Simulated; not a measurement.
# Relaxation around a Zn vacancy in Ba₂ZnF₆

A Zn vacancy in Ba₂ZnF₆, a crystal with space group I4/mmm: neutral, in a supercell of 53 atoms whose total spin moment was set to 2 μB. The atoms were relaxed with PBEsol.

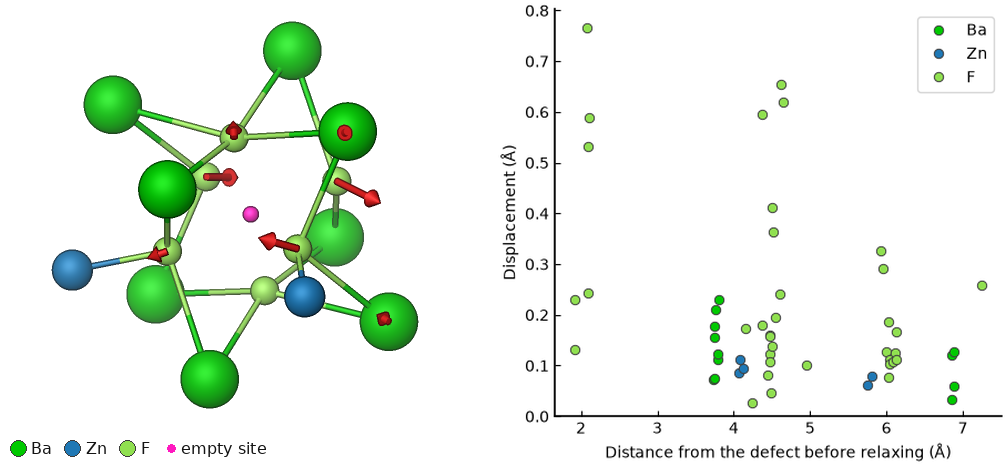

Left: the surroundings of the defect before relaxing, with arrows 2 times as long as the displacements. Right: how far each atom moves.

The nearest neighbours of the empty site are six F. Their distance from it grows from 2.03 to 2.21 Å on average. Most of their motion is sideways. The largest displacement is 0.77 Å; beyond 4.1 Å, half the shortest distance between a defect and its periodic image, no atom moves by more than 0.66 Å.

Cost of the run (relaxation of atoms, PBEsol, spin-polarised, Ba12Zn5F36, 53 atoms, k-mesh 1×1×1, cutoff 420 eV): 4.6 min of wall time on 4 threads of Arm Neoverse V2, shared host.
